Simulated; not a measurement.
# Neighbours in ZrPbO₃, shell by shell

ZrPbO₃ (space group Pm3̄m, No. 221); a = 4.141 Å. This is the relaxed structure, by PBEsol.

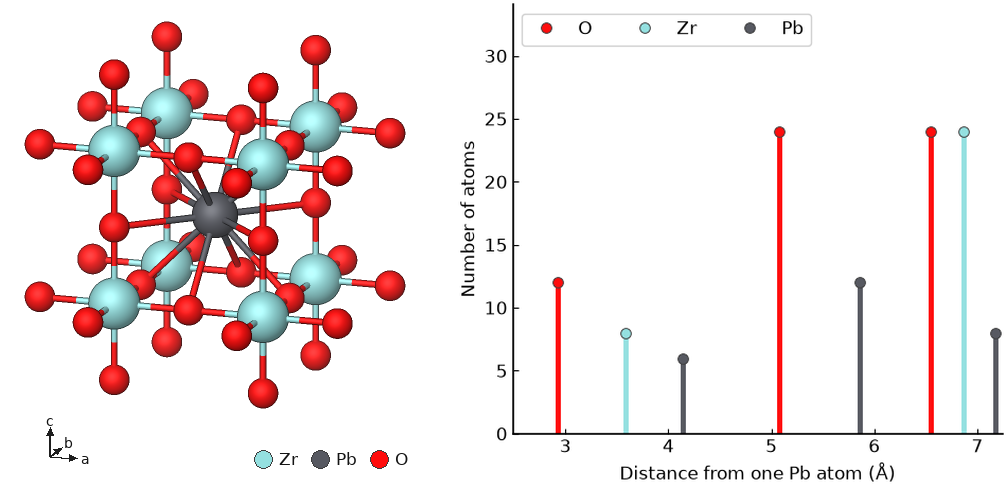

Counting outward from one Pb, the atoms come in shells: 12 O at 2.93 Å, 8 Zr at 3.59 Å, 6 Pb at 4.14 Å and 24 O at 5.07 Å. These are the distances at which a pair distribution function of the crystal peaks. The nearest other Pb atoms lie 4.14 Å away, 1.41 times as far as the first shell.

| distance (Å) | element | atoms |
| --- | --- | --- |
| 2.928 | O | 12 |
| 3.586 | Zr | 8 |
| 4.141 | Pb | 6 |
| 5.072 | O | 24 |
| 5.857 | Pb | 12 |
| 6.548 | O | 24 |
| 6.867 | Zr | 24 |
| 7.173 | Pb | 8 |

Run time: 6.8 s on 4 threads of Intel Xeon Platinum 8259CL at 2.50GHz (Skylake/Cascade Lake), shared host (cell relaxation, PBEsol, ZrPbO3, 5 atoms, k-mesh 6×6×6, cutoff 420 eV).
